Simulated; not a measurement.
# Atoms in PBr₃

PBr₃, orthorhombic, space group Pnma (No. 62), a = 8.240 Å, b = 9.891 Å and c = 6.593 Å. Cell and atoms were relaxed with PBEsol.

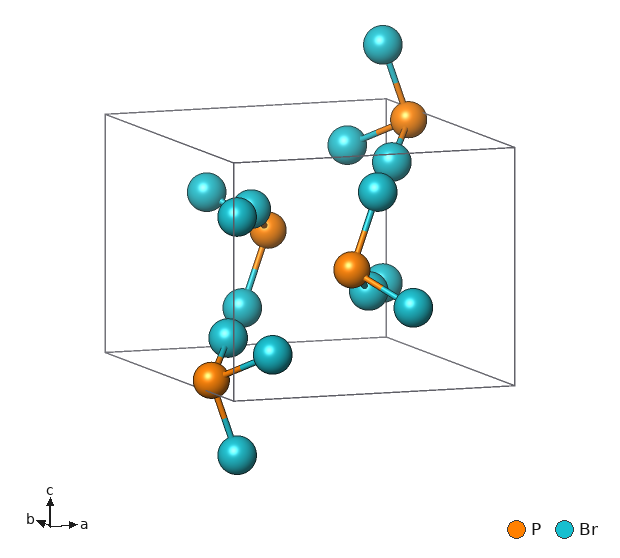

The frame is the conventional cell. Atoms beyond the cell are drawn where they complete the neighbours of those inside.

## Questions

1. How many Br atoms surround each P, and how far away?
2. And seen from Br: to which atoms is it bound?
3. Which formula do these two numbers give?

## Answers

1. Three Br, 2.24 Å away.
2. To one P.
3. Each P has 3 bonds to Br and each Br has 1 to P, so there are 3/1 = 3 Br for each P: PBr₃.

Whether PBr₃ takes this structure at room conditions isn't tested here.

Cost of the run (cell relaxation, PBEsol, PBr3, 16 atoms, k-mesh 4×3×4, cutoff 420 eV): 1.7 min of wall time on 4 threads of Arm Neoverse V2, shared host.
